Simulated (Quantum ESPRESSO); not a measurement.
# CaS (Oldhamite): band edges, effective masses and transport, part 3 of 4

Aim: where do the bands of CaS (Oldhamite) have their extrema, how heavy are electrons and holes, and what Seebeck coefficient follows?

Quantum ESPRESSO 7.5; DFT PBE, scalar-relativistic, plane waves, GBRV ultrasoft pseudopotentials.

So far, gap on the ground-state mesh (eV): step 2 (a first look on a coarse mesh) 2.35; step 3 (ground state) 2.35.

The database entry behind the starting cell differs from later determinations by our own check (0.1 to 0.3 % short, probably kX units), so it need not match the best structure at ambient conditions.

**4. Band mesh and path**

Transport needs the bands over the whole zone. They are solved at fixed density on 20×20×20 points, with empty bands.

Input file nscf.in:

```
&CONTROL
  verbosity = 'high'
  calculation = 'nscf'
  prefix      = 'x'
  outdir      = './tmp'
  pseudo_dir  = './pseudo'
/
&SYSTEM
  nbnd = 16
  ibrav       = 0
  nat         = 2
  ntyp        = 2
  ecutwfc     = 40.0
  ecutrho     = 240.0
  occupations = 'fixed'
/
&ELECTRONS
  diago_full_acc = .true.
  diago_thr_init = 1.0d-9
  conv_thr         = 1.0d-12
  mixing_beta      = 0.7
  electron_maxstep = 100
/
ATOMIC_SPECIES
 Ca     40.0780  Ca.upf
 S      32.0600  S.upf
CELL_PARAMETERS angstrom
     0.000000000    2.843000000    2.843000000
     2.843000000    0.000000000    2.843000000
     2.843000000    2.843000000    0.000000000
ATOMIC_POSITIONS crystal
 Ca     0.000000000   0.000000000   0.000000000
 S      0.500000000   0.500000000   0.500000000
K_POINTS automatic
 20 20 20 0 0 0
```

The run is started by

```
$ OMP_NUM_THREADS=1 mpirun -n 4 pw.x -nk 4 -in nscf.in > nscf.out
```

Log:

```text
[banner, memory and clock lines left out]
Program PWSCF v.7.5

     Atomic positions and unit cell read from directory:
     ./tmp/x.save/

     Message from routine setup:
     using ibrav=0 with symmetry is DISCOURAGED, use correct ibrav instead

     G-vector sticks info

     bravais-lattice index     =            0
     lattice parameter (alat)  =       7.5979  a.u.
     unit-cell volume          =     310.1396 (a.u.)^3
     number of atoms/cell      =            2
     number of atomic types    =            2
     number of electrons       =        16.00
     number of Kohn-Sham states=           16
     kinetic-energy cutoff     =      40.0000  Ry
     charge density cutoff     =     240.0000  Ry
     Exchange-correlation=  SLA  PW   PBX  PBC
                           (   1   4   3   4   0   0   0)

     celldm(1)=   7.597850  celldm(2)=   0.000000  celldm(3)=   0.000000
     celldm(4)=   0.000000  celldm(5)=   0.000000  celldm(6)=   0.000000

     crystal axes: (cart. coord. in units of alat)
               a(1) = (   0.000000   0.707107   0.707107 )
               a(2) = (   0.707107   0.000000   0.707107 )
               a(3) = (   0.707107   0.707107   0.000000 )

     reciprocal axes: (cart. coord. in units 2 pi/alat)
               b(1) = ( -0.707107  0.707107  0.707107 )
               b(2) = (  0.707107 -0.707107  0.707107 )
               b(3) = (  0.707107  0.707107 -0.707107 )

     PseudoPot. # 1 for Ca read from file:
     ./pseudo/Ca.upf
     Pseudo is Ultrasoft + core correction, Zval = 10.0
     Using radial grid of  845 points,  6 beta functions with:
                l(1) =   0
                l(2) =   0
                l(3) =   1
                l(4) =   1
                l(5) =   2
                l(6) =   2
     Q(r) pseudized with  8 coefficients,  rinner =    1.500   1.500   1.500
                                                       1.500   1.500

     PseudoPot. # 2 for S  read from file:
     ./pseudo/S.upf
     Pseudo is Ultrasoft + core correction, Zval =  6.0
     Using radial grid of  907 points,  6 beta functions with:
                l(1) =   0
                l(2) =   0
                l(3) =   1
                l(4) =   1
                l(5) =   2
                l(6) =   2
     Q(r) pseudized with  8 coefficients,  rinner =    1.300   1.300   1.300
                                                       1.300   1.300

     atomic species   valence    mass     pseudopotential
     Ca               10.00    40.07800     Ca( 1.00)
     S                 6.00    32.06000     S ( 1.00)

     48 Sym. Ops., with inversion, found

   Cartesian axes

     site n.     atom                  positions (alat units)
         1        Ca     tau(   1) = (   0.0000000   0.0000000   0.0000000  )
         2        S      tau(   2) = (   0.7071068   0.7071068   0.7071068  )

   Crystallographic axes

     site n.     atom                  positions (cryst. coord.)
         1        Ca     tau(   1) = (  0.0000000  0.0000000  0.0000000  )
         2        S      tau(   2) = (  0.5000000  0.5000000  0.5000000  )

     number of k points=   256
                       cart. coord. in units 2pi/alat
        k(    1) = (   0.0000000   0.0000000   0.0000000), wk =   0.0002500
        k(    2) = (   0.0353553   0.0353553  -0.0353553), wk =   0.0020000
        k(    3) = (   0.0707107   0.0707107  -0.0707107), wk =   0.0020000
        k(    4) = (   0.1060660   0.1060660  -0.1060660), wk =   0.0020000
        k(    5) = (   0.1414214   0.1414214  -0.1414214), wk =   0.0020000
        k(    6) = (   0.1767767   0.1767767  -0.1767767), wk =   0.0020000
        [...]

                       cryst. coord.
        k(    1) = (   0.0000000   0.0000000   0.0000000), wk =   0.0002500
        k(    2) = (  -0.0000000  -0.0000000   0.0500000), wk =   0.0020000
        k(    3) = (  -0.0000000  -0.0000000   0.1000000), wk =   0.0020000
        k(    4) = (   0.0000000   0.0000000   0.1500000), wk =   0.0020000
        k(    5) = (  -0.0000000  -0.0000000   0.2000000), wk =   0.0020000
        k(    6) = (   0.0000000   0.0000000   0.2500000), wk =   0.0020000
        [...]

     Dense  grid:    19579 G-vectors     FFT dimensions: (  40,  40,  40)

     Smooth grid:    10657 G-vectors     FFT dimensions: (  32,  32,  32)

     Dynamical RAM for                 wfc:       0.32 MB

     Dynamical RAM for     wfc (w. buffer):       0.32 MB

     Dynamical RAM for           str. fact:       0.60 MB

     Dynamical RAM for           local pot:       0.00 MB

     Dynamical RAM for          nlocal pot:       0.73 MB

     Dynamical RAM for                qrad:       2.49 MB

     Dynamical RAM for          rho,v,vnew:       2.36 MB

     Dynamical RAM for           G-vectors:       1.20 MB

     Dynamical RAM for          h,s,v(r/c):       0.05 MB

     Dynamical RAM for          <psi|beta>:       0.01 MB

     Dynamical RAM for                 psi:       0.65 MB

     Dynamical RAM for                hpsi:       0.65 MB

     Dynamical RAM for                spsi:       0.65 MB

     Dynamical RAM for      wfcinit/wfcrot:       0.65 MB

     Dynamical RAM for           addusdens:      14.19 MB

     Check: negative core charge=   -0.000001

     The potential is recalculated from file :
     ./tmp/x.save/charge-density

     Starting wfcs are   14 randomized atomic wfcs +    2 random wfcs

     Band Structure Calculation
     Davidson diagonalization with overlap

     Computing kpt #:     1  of    64 on this pool

     Computing kpt #:     2  of    64 on this pool

     Computing kpt #:     3  of    64 on this pool

     Computing kpt #:     4  of    64 on this pool

     Computing kpt #:     5  of    64 on this pool

     Computing kpt #:     6  of    64 on this pool

     Computing kpt #:     7  of    64 on this pool

     Computing kpt #:     8  of    64 on this pool

     Computing kpt #:     9  of    64 on this pool

     Computing kpt #:    10  of    64 on this pool

     Computing kpt #:    11  of    64 on this pool

     Computing kpt #:    12  of    64 on this pool

     Computing kpt #:    13  of    64 on this pool
     c_bands:  1 eigenvalues not converged

     Computing kpt #:    14  of    64 on this pool

     Computing kpt #:    15  of    64 on this pool

     Computing kpt #:    16  of    64 on this pool

[...]
Computing kpt #:    57  of    64 on this pool

     Computing kpt #:    58  of    64 on this pool

     Computing kpt #:    59  of    64 on this pool

     Computing kpt #:    60  of    64 on this pool

     Computing kpt #:    61  of    64 on this pool

     Computing kpt #:    62  of    64 on this pool

     Computing kpt #:    63  of    64 on this pool

     Computing kpt #:    64  of    64 on this pool

     ethr =  1.00E-09,  avg # of iterations = 35.1

     End of band structure calculation

          k = 0.0000 0.0000 0.0000 (  1363 PWs)   bands (ev):

   -33.1253 -14.1007 -14.1007 -14.1007  -5.2568   6.0777   6.0777   6.0777
    10.2439  10.2439  10.2439  10.2610  10.8372  10.8372  16.9422  19.1280

          k = 0.0354 0.0354-0.0354 (  1345 PWs)   bands (ev):

   -33.1250 -14.1049 -14.1010 -14.1010  -5.2389   5.9531   6.0376   6.0376
    10.2433  10.2832  10.2832  10.4017  10.9048  10.9048  16.9898  19.0590

          k = 0.0707 0.0707-0.0707 (  1327 PWs)   bands (ev):

   -33.1242 -14.1174 -14.1019 -14.1019  -5.1865   5.6269   5.9269   5.9269
    10.2401  10.3943  10.3943  10.7814  11.1029  11.1029  17.0716  18.9011

          k = 0.1061 0.1061-0.1061 (  1327 PWs)   bands (ev):

   -33.1229 -14.1366 -14.1034 -14.1034  -5.1035   5.1896   5.7685   5.7685
    10.2495  10.5651  10.5651  11.2995  11.4149  11.4149  17.0189  18.5693

     [... levels at further points cut ...]
          k =-0.7071 0.3536 0.0000 (  1316 PWs)   bands (ev):

   -33.1100 -14.1873 -14.1873 -14.1601  -4.5122   4.2908   4.2908   4.5243
    10.9090  10.9090  12.0870  12.5206  12.8893  15.4296  16.1817  16.3308

     highest occupied, lowest unoccupied level (ev):     6.0777    8.4324

     XML data file, pseudopotentials, collected wavefunctions
```

It took 10 s on 4 MPI ranks of Arm Neoverse V2, shared host; peak memory 0.08 GiB; 42 s of CPU time.

Numbers from this step:

- gap on the band mesh: 2.355 eV

**5. Bands along a path**

Eigenvalues along a path through the zone show the dispersion between the points of the mesh.

A path through the symmetry points, for the eye.

bands.in, as its differences from nscf.in of step 4:

```diff
@@ -2,3 +2,3 @@
   verbosity = 'high'
-  calculation = 'nscf'
+  calculation = 'bands'
   prefix      = 'x'
@@ -33,3 +33,12 @@
  S      0.500000000   0.500000000   0.500000000
-K_POINTS automatic
- 20 20 20 0 0 0
+K_POINTS crystal
+ 50
+   0.000000000  0.000000000  0.000000000 1
+   0.062500000  0.000000000  0.062500000 1
+   0.125000000  0.000000000  0.125000000 1
+   0.187500000  0.000000000  0.187500000 1
+   0.250000000  0.000000000  0.250000000 1
+   0.312500000  0.000000000  0.312500000 1
+   0.375000000  0.000000000  0.375000000 1
+   0.437500000  0.000000000  0.437500000 1
+      [... 42 more points cut here ...]
```

The run is started by

```
$ OMP_NUM_THREADS=1 mpirun -n 4 pw.x -nk 4 -in bands.in > bands.out
```

Log:

```text
[banner, memory and clock lines left out]
Program PWSCF v.7.5

     Atomic positions and unit cell read from directory:
     ./tmp/x.save/

     Message from routine setup:
     using ibrav=0 with symmetry is DISCOURAGED, use correct ibrav instead

     G-vector sticks info

     bravais-lattice index     =            0
     lattice parameter (alat)  =       7.5979  a.u.
     unit-cell volume          =     310.1396 (a.u.)^3
     number of atoms/cell      =            2
     number of atomic types    =            2
     number of electrons       =        16.00
     number of Kohn-Sham states=           16
     kinetic-energy cutoff     =      40.0000  Ry
     charge density cutoff     =     240.0000  Ry
     Exchange-correlation=  SLA  PW   PBX  PBC
                           (   1   4   3   4   0   0   0)

     celldm(1)=   7.597850  celldm(2)=   0.000000  celldm(3)=   0.000000
     celldm(4)=   0.000000  celldm(5)=   0.000000  celldm(6)=   0.000000

     crystal axes: (cart. coord. in units of alat)
               a(1) = (   0.000000   0.707107   0.707107 )
               a(2) = (   0.707107   0.000000   0.707107 )
               a(3) = (   0.707107   0.707107   0.000000 )

     reciprocal axes: (cart. coord. in units 2 pi/alat)
               b(1) = ( -0.707107  0.707107  0.707107 )
               b(2) = (  0.707107 -0.707107  0.707107 )
               b(3) = (  0.707107  0.707107 -0.707107 )

     PseudoPot. # 1 for Ca read from file:
     ./pseudo/Ca.upf
     Pseudo is Ultrasoft + core correction, Zval = 10.0
     Using radial grid of  845 points,  6 beta functions with:
                l(1) =   0
                l(2) =   0
                l(3) =   1
                l(4) =   1
                l(5) =   2
                l(6) =   2
     Q(r) pseudized with  8 coefficients,  rinner =    1.500   1.500   1.500
                                                       1.500   1.500

     PseudoPot. # 2 for S  read from file:
     ./pseudo/S.upf
     Pseudo is Ultrasoft + core correction, Zval =  6.0
     Using radial grid of  907 points,  6 beta functions with:
                l(1) =   0
                l(2) =   0
                l(3) =   1
                l(4) =   1
                l(5) =   2
                l(6) =   2
     Q(r) pseudized with  8 coefficients,  rinner =    1.300   1.300   1.300
                                                       1.300   1.300

     atomic species   valence    mass     pseudopotential
     Ca               10.00    40.07800     Ca( 1.00)
     S                 6.00    32.06000     S ( 1.00)

     48 Sym. Ops., with inversion, found

   Cartesian axes

     site n.     atom                  positions (alat units)
         1        Ca     tau(   1) = (   0.0000000   0.0000000   0.0000000  )
         2        S      tau(   2) = (   0.7071068   0.7071068   0.7071068  )

   Crystallographic axes

     site n.     atom                  positions (cryst. coord.)
         1        Ca     tau(   1) = (  0.0000000  0.0000000  0.0000000  )
         2        S      tau(   2) = (  0.5000000  0.5000000  0.5000000  )

     number of k points=    50
                       cart. coord. in units 2pi/alat
        k(    1) = (   0.0000000   0.0000000   0.0000000), wk =   0.0400000
        k(    2) = (   0.0000000   0.0883883   0.0000000), wk =   0.0400000
        k(    3) = (   0.0000000   0.1767767   0.0000000), wk =   0.0400000
        k(    4) = (  -0.0000000   0.2651650   0.0000000), wk =   0.0400000
        k(    5) = (   0.0000000   0.3535534   0.0000000), wk =   0.0400000
        k(    6) = (   0.0000000   0.4419417  -0.0000000), wk =   0.0400000
        [...]

                       cryst. coord.
        k(    1) = (   0.0000000   0.0000000   0.0000000), wk =   0.0400000
        k(    2) = (   0.0625000   0.0000000   0.0625000), wk =   0.0400000
        k(    3) = (   0.1250000   0.0000000   0.1250000), wk =   0.0400000
        k(    4) = (   0.1875000   0.0000000   0.1875000), wk =   0.0400000
        k(    5) = (   0.2500000   0.0000000   0.2500000), wk =   0.0400000
        k(    6) = (   0.3125000   0.0000000   0.3125000), wk =   0.0400000
        [...]

     Dense  grid:    19579 G-vectors     FFT dimensions: (  40,  40,  40)

     Smooth grid:    10657 G-vectors     FFT dimensions: (  32,  32,  32)

     Dynamical RAM for                 wfc:       0.32 MB

     Dynamical RAM for     wfc (w. buffer):       0.32 MB

     Dynamical RAM for           str. fact:       0.60 MB

     Dynamical RAM for           local pot:       0.00 MB

     Dynamical RAM for          nlocal pot:       0.73 MB

     Dynamical RAM for                qrad:       2.49 MB

     Dynamical RAM for          rho,v,vnew:       2.36 MB

     Dynamical RAM for           G-vectors:       1.20 MB

     Dynamical RAM for          h,s,v(r/c):       0.05 MB

     Dynamical RAM for          <psi|beta>:       0.01 MB

     Dynamical RAM for                 psi:       0.65 MB

     Dynamical RAM for                hpsi:       0.65 MB

     Dynamical RAM for                spsi:       0.65 MB

     Dynamical RAM for      wfcinit/wfcrot:       0.65 MB

     Dynamical RAM for           addusdens:      14.19 MB

     Check: negative core charge=   -0.000001

     The potential is recalculated from file :
     ./tmp/x.save/charge-density

     Starting wfcs are   14 randomized atomic wfcs +    2 random wfcs

     Band Structure Calculation
     Davidson diagonalization with overlap

     Computing kpt #:     1  of    13 on this pool

     Computing kpt #:     2  of    13 on this pool

     Computing kpt #:     3  of    13 on this pool

     Computing kpt #:     4  of    13 on this pool

     Computing kpt #:     5  of    13 on this pool

     Computing kpt #:     6  of    13 on this pool

     Computing kpt #:     7  of    13 on this pool

     Computing kpt #:     8  of    13 on this pool

     Computing kpt #:     9  of    13 on this pool

     Computing kpt #:    10  of    13 on this pool

     Computing kpt #:    11  of    13 on this pool

     Computing kpt #:    12  of    13 on this pool

     Computing kpt #:    13  of    13 on this pool

     ethr =  1.00E-09,  avg # of iterations = 32.3

     End of band structure calculation

          k = 0.0000 0.0000 0.0000 (  1363 PWs)   bands (ev):

   -33.1253 -14.1007 -14.1007 -14.1007  -5.2568   6.0777   6.0777   6.0777
    10.2439  10.2439  10.2439  10.2610  10.8372  10.8372  16.9422  19.1280

          k = 0.0000 0.0884 0.0000 (  1323 PWs)   bands (ev):

   -33.1247 -14.1071 -14.1025 -14.1025  -5.2201   5.7910   6.0204   6.0204
    10.1442  10.3952  10.3952  10.4475  10.8658  11.1315  17.0437  18.8960

          k = 0.0000 0.1768 0.0000 (  1323 PWs)   bands (ev):

   -33.1230 -14.1247 -14.1078 -14.1078  -5.1199   5.1810   5.8770   5.8770
     9.8824  10.6929  10.8073  10.8073  10.9486  12.0644  17.2726  18.3838

          k =-0.0000 0.2652 0.0000 (  1319 PWs)   bands (ev):

   -33.1205 -14.1489 -14.1158 -14.1158  -4.9827   4.5699   5.7037   5.7037
     9.5381  10.9638  11.0764  11.3805  11.3805  13.2953  17.4977  17.5020

     [... levels at further points cut ...]
          k = 0.0000 0.7071 0.0000 (  1298 PWs)   bands (ev):

   -33.1101 -14.2248 -14.1499 -14.1499  -4.6289   3.7935   5.2688   5.2688
     8.4324  11.6848  12.1226  12.8730  12.8807  12.8807  16.4687  17.9172

     XML data file, pseudopotentials, collected wavefunctions
```

It took 2.8 s on 4 MPI ranks; peak memory 0.09 GiB.

Electronic bands along the path, in eV, zero at the Fermi or highest occupied level of the dense run; v1 is the highest filled band, c1 the lowest empty one:

```tsv
point	v3	v2	v1	c1	c2	c3	c4
Γ	0.00	0.00	0.00	4.17	4.17	4.17	4.18
X	-2.28	-0.81	-0.81	2.35	5.61	6.04	6.79
U	-2.04	-1.87	-1.02	3.68	6.32	6.44	6.44
jump to K	-2.04	-1.87	-1.02	3.68	6.32	6.44	6.44
Γ	0.00	0.00	0.00	4.17	4.17	4.17	4.18
L	-3.10	-1.16	-1.16	5.22	6.08	6.21	6.21
W	-1.79	-1.79	-1.55	4.83	4.83	6.01	6.44
X	-2.28	-0.81	-0.81	2.35	5.61	6.04	6.79
```

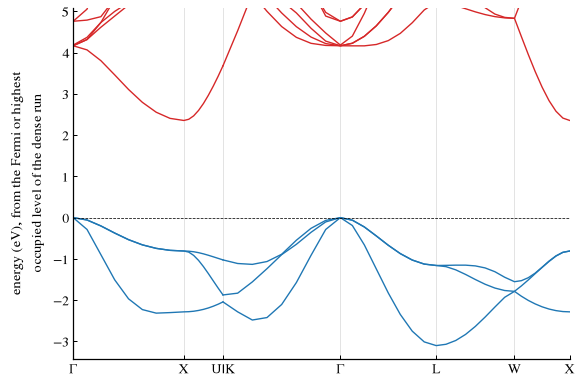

Electronic bands along the path; lines of filled and empty bands in two colours.

On this path the gap is indirect, 2.35 eV, with the valence top at Γ and the conduction bottom at X. The least direct gap is 3.16 eV.

[end of part 3 of 4]

[Launcher and loader lines and one remark on files are left out of these logs.]

[Logs are printed without paths, hosts, clocks, repeated set-up lines and the standing remarks that a program may print on its own settings, such as how far it seeks lower states.]

[Hosts, paths, dates, database ids (printed as entryN), source tags and the programs' standing remarks are cut or masked in the printed files.]
